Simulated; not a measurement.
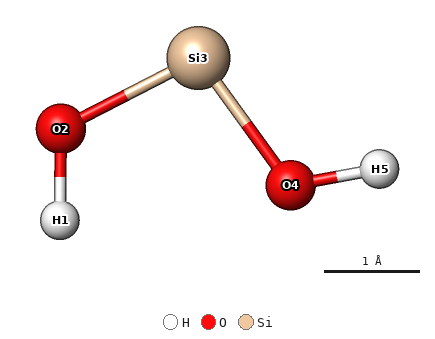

Fig. 1: The input geometry (ball-and-stick view, seen at a tilt; atoms are numbered from 1 in the order of the input). Bond lengths as drawn: H–O 0.96 Å and O–Si 1.64 to 1.66 Å.

# SiH2O2: nudged elastic band

System: SiH2O2.
Method: RKS PBE0-D4/def2-SVP.

Some settings of this run were made unusual or wrong on purpose. Figures and captions count atoms from 1; the log counts them from 0 in places.

Input file
```yaml
crystal:
  periodic: [false, false, false]
  atoms:
    - {symbol: H, position_ang: [-0.651503, -0.928672, -1.176135]}
    - {symbol: O, position_ang: [-0.208758, -1.392154, -0.456544]}
    - {symbol: Si, position_ang: [0.454645, -0.482015, 0.738323]}
    - {symbol: O, position_ang: [0.059400, 1.032127, 0.176084]}
    - {symbol: H, position_ang: [0.346316, 1.770814, 0.718273]}
basis:
  gaussian: {orbitals: def2-SVP}
hamiltonian: {xc: pbe0, dispersion: d4}
neb:
  images: 5
  climbing: true
  max_iterations: 30
  initial_path: idpp
  spring: 500.0
  final_atoms:
    - {symbol: H, position_ang: [-0.487793, 0.426093, -0.620253]}
    - {symbol: O, position_ang: [0.015273, -1.726342, -0.467511]}
    - {symbol: Si, position_ang: [0.509582, -1.237605, 0.887086]}
    - {symbol: O, position_ang: [-0.301286, 0.894819, 0.207952]}
    - {symbol: H, position_ang: [0.264323, 1.643135, -0.007275]}
```

Hardware: 2 threads of Arm Neoverse V1, 23 GiB of memory available, shared host.

Run as:
```bash
dft run in.yaml --threads 2 --pin off --events-out ev --progress --plain --max-ram 4352MiB
```

What the program printed
```
Functional definition: PBE0
  name "PBE0"
  cite "Adamo & Barone, J. Chem. Phys. 110, 6158 (1999) doi:10.1063/1.478522"
  cite "Perdew, Burke & Ernzerhof, Phys. Rev. Lett. 77, 3865 (1996) doi:10.1103/PhysRevLett.77.3865"
  parent pbe
  parameter a = 0.25
  parameter kappa = 0.804
  parameter beta = 0.06672455060314922
  exchange = (1 - a)*pbe_x(kappa = kappa, mu = beta*pi^2/3) + a*exact_x
  correlation = pbe_c(beta = beta)
564 factors; integrals over basis functions are off by at most 2.5e-4 eV
mean field evaluation 1: about -11985.0924 eV, gradient 6.4e1 eV
mean field evaluation 2: about -11971.6124 eV, gradient 1.0e2 eV
mean field evaluation 4: about -11992.1677 eV, gradient 1.3e0 eV
mean field evaluation 8: about -11992.1722 eV, gradient 3.0e-2 eV
mean field -11992.17216465 eV, -440.7041984647 hartree, gradient 5.5e-5 eV, S^2 0.000000; 0 other end points of the search recorded, 0 dependent functions left out
the calculation of the forces begins
reference -11992.17218517 eV, -440.7041992187 hartree; 16, 16 occupied and 40, 40 virtual orbitals, 564 factors
566 factors; integrals over basis functions are off by at most 1.1e-3 eV
mean field evaluation 16: about -11988.0528 eV, gradient 3.6e1 eV
mean field -11990.74168936 eV, -440.6516294673 hartree, gradient 1.8e-5 eV, S^2 0.000000; 0 other end points of the search recorded, 0 dependent functions left out
[... from here on the field's lines of each further geometry are left out, up to the last ...]
WARN: NEB end point (image 0): max|allowed force component| = 6.252e-1 eV/Å (the criterion of neb.relax_end_points is 1.000e-2). That is over neb.f_tol: it is no minimum, so the barrier can be far off. Relax it first
WARN: NEB end point (image 6): max|allowed force component| = 6.856e-1 eV/Å (the criterion of neb.relax_end_points is 1.000e-2). That is over neb.f_tol: it is no minimum, so the barrier can be far off. Relax it first
NEB iter   1: max|band force component| = 4.287e0 eV/Å  barrier→ = 3.4218 eV  barrier← = 1.9930 eV  Δτ_max = 0.2000 Å  (165 SCF iters)
NEB iter   2: max|band force component| = 3.240e0 eV/Å  barrier→ = 2.0541 eV  barrier← = 0.6253 eV  Δτ_max = 0.2000 Å  (145 SCF iters)
NEB iter   3: max|band force component| = 2.090e1 eV/Å  barrier→ = 2.4972 eV  barrier← = 1.0684 eV  Δτ_max = 0.0989 Å  (147 SCF iters)
NEB iter   4: max|band force component| = 2.309e0 eV/Å  barrier→ = 1.6914 eV  barrier← = 0.2626 eV  Δτ_max = 0.1026 Å  (143 SCF iters)
NEB iter   5: max|band force component| = 9.220e-1 eV/Å  barrier→ = 1.6704 eV  barrier← = 0.2416 eV  Δτ_max = 0.0518 Å  (131 SCF iters)
NEB iter   6: max|band force component| = 4.586e-1 eV/Å  barrier→ = 1.6356 eV  barrier← = 0.2068 eV  CI = image 4  Δτ_max = 0.0476 Å  (125 SCF iters)
NEB iter   7: max|band force component| = 3.174e-1 eV/Å  barrier→ = 1.6405 eV  barrier← = 0.2117 eV  CI = image 4  Δτ_max = 0.0150 Å  (122 SCF iters)
NEB iter   8: max|band force component| = 1.167e-1 eV/Å  barrier→ = 1.6386 eV  barrier← = 0.2098 eV  CI = image 4  Δτ_max = 0.0155 Å  (122 SCF iters)
NEB iter   9: max|band force component| = 7.703e-2 eV/Å  barrier→ = 1.6378 eV  barrier← = 0.2090 eV  CI = image 4  Δτ_max = 0.0123 Å  (120 SCF iters)
the calculation of the forces begins
reference -11990.99800506 eV, -440.6610488957 hartree; 16, 16 occupied and 40, 40 virtual orbitals, 564 factors
these checks for a lower state are left out or cut short: stability, starts, cluster_reference, orbital_swaps, neighbouring_geometries, increment
566 factors; integrals over basis functions are off by at most 9.3e-4 eV
mean field -11990.57394216 eV, -440.6454648716 hartree, gradient 1.2e-6 eV, S^2 0.000000; 0 other end points of the search recorded, 0 dependent functions left out
the calculation of the forces begins
reference -11990.57396099 eV, -440.6454655635 hartree; 16, 16 occupied and 40, 40 virtual orbitals, 566 factors
NEB iter  10: max|band force component| = 3.001e-2 eV/Å  barrier→ = 1.6377 eV  barrier← = 0.2089 eV  CI = image 4  Δτ_max = 0.0000 Å  (705 SCF iters)
```

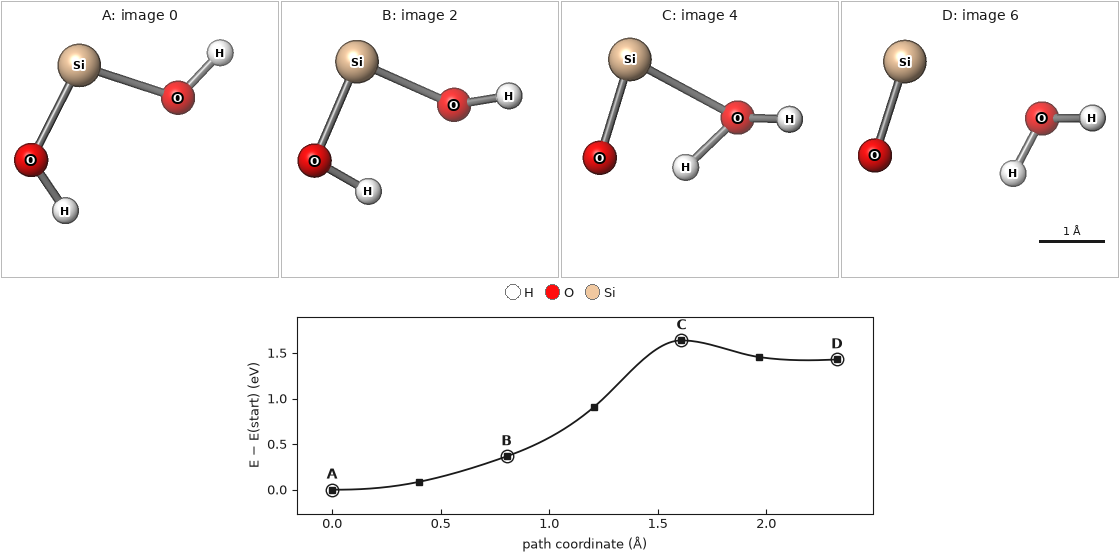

Fig. 2: Images of the last band (counted from 0; ball-and-stick, seen on its broad side) above the energy along the path; the line is a cubic interpolation that uses the forces. The highest image is number 4, 1.638 eV above the start and 0.209 eV above the end (the climbing image); the end lies 1.429 eV above the start. The path is 2.33 Å long. The band converged in 10 iterations. The end points carry forces over 0.1 eV/Å, so they aren't fully relaxed minima and the barriers are approximate.

```
Total energy: -11990.59287669 eV, -440.6461607027 hartree
Atom 0 at    -0.268085    -0.198993    -0.593369 Å, force     0.003287     0.003448     0.005741 eV/Å
Atom 1 at     0.204746    -1.439523    -0.250695 Å, force     0.000361     0.001778    -0.002027 eV/Å
Atom 2 at     0.450662    -0.648834     1.105197 Å, force    -0.001941     0.006352    -0.006088 eV/Å
Atom 3 at    -0.411224     0.741087     0.025879 Å, force    -0.006651    -0.001790     0.002613 eV/Å
Atom 4 at     0.024000     1.546363    -0.287011 Å, force     0.004944    -0.009788    -0.000239 eV/Å
Dipole moment:     0.139485     0.608421     0.067272 e Å
```

The last band as extended XYZ (Å, eV, eV/Å)
```
5
Properties=species:S:1:pos:R:3:forces:R:3 image=0 energy=-11992.23052
H    -0.6515   -0.9287   -1.1761   -0.0815   0.0874  -0.1323
O    -0.2088   -1.3922   -0.4565   -0.1625  -0.3826  -0.3045
Si    0.4546   -0.4820    0.7383    0.3732  -0.1371   0.6251
O     0.0594    1.0321    0.1761   -0.1748   0.3067  -0.2749
H     0.3463    1.7708    0.7183    0.0456   0.1257   0.0865
5
Properties=species:S:1:pos:R:3:forces:R:3 image=1 energy=-11992.14389
H    -0.4871   -0.7683   -1.0540   -0.0768  -0.2383  -0.1550
O    -0.1065   -1.4175   -0.4396   -0.0436  -0.0791   0.0657
Si    0.4588   -0.5219    0.8434    0.0120   0.1213  -0.0657
O    -0.1126    0.9274    0.2004    0.1273   0.0826  -0.1399
H     0.2475    1.7804    0.4498   -0.0189   0.1134   0.2950
5
Properties=species:S:1:pos:R:3:forces:R:3 image=2 energy=-11991.86479
H    -0.3640   -0.6326   -0.9142   -0.1259  -0.5191  -0.4311
O     0.0019   -1.3988   -0.4280   -0.0467  -0.1141   0.1108
Si    0.4321   -0.5458    0.9354    0.0139   0.2575  -0.0816
O    -0.2476    0.8643    0.2652    0.1022   0.1039   0.0238
H     0.1777    1.7130    0.1416    0.0565   0.2718   0.3780
5
Properties=species:S:1:pos:R:3:forces:R:3 image=3 energy=-11991.32256
H    -0.2698   -0.4521   -0.7103    0.1020  -1.6739  -0.6578
O     0.0923   -1.3673   -0.3933   -0.2652   0.3445  -0.2511
Si    0.4172   -0.5885    1.0208   -0.1735   0.8128  -0.1613
O    -0.3349    0.8054    0.2021    0.2530   0.2681   0.6811
H     0.0953    1.6026   -0.1192    0.0836   0.2485   0.3891
5
Properties=species:S:1:pos:R:3:forces:R:3 image=4 energy=-11990.59286
H    -0.2681   -0.1990   -0.5934    0.0033   0.0034   0.0057
O     0.2047   -1.4395   -0.2507    0.0004   0.0018  -0.0020
Si    0.4507   -0.6488    1.1052   -0.0019   0.0064  -0.0061
O    -0.4112    0.7411    0.0259   -0.0067  -0.0018   0.0026
H     0.0240    1.5464   -0.2870    0.0049  -0.0098  -0.0002
5
Properties=species:S:1:pos:R:3:forces:R:3 image=5 energy=-11990.77608
H    -0.3464   -0.0050   -0.6516   -0.0964   0.2270  -0.0603
O     0.3422   -1.5680   -0.1000    0.0989  -0.1243   0.0964
Si    0.4912   -0.7275    1.1955    0.0432  -0.1386   0.0559
O    -0.4895    0.7727   -0.0474   -0.0586   0.0460  -0.0430
H     0.0025    1.5279   -0.3964    0.0128  -0.0100  -0.0489
5
Properties=species:S:1:pos:R:3:forces:R:3 image=6 energy=-11990.80173
H    -0.4414    0.1031   -0.7738    0.0275  -0.0547  -0.1448
O     0.4461   -1.7292    0.1007   -0.0828  -0.4874  -0.6856
Si    0.5761   -0.7770    1.2817    0.0589   0.5725   0.6626
O    -0.5073    0.8145   -0.1181   -0.1108  -0.0954   0.2791
H    -0.0734    1.5886   -0.4905    0.1072   0.0650  -0.1113
```

What the run reported

```csv
quantity,value
outcome,converged
"highest image above the start",1.638 eV
"highest image above the end",0.209 eV
dipole moment (one image of the band),3.02 D
wall time,44 s (CPU time 82 s)
peak memory,0.31 GiB
```

What went wrong

The input was spoiled on purpose: stiff springs. The run converged all the same; its numbers are those of the faulty input and shouldn't be used.
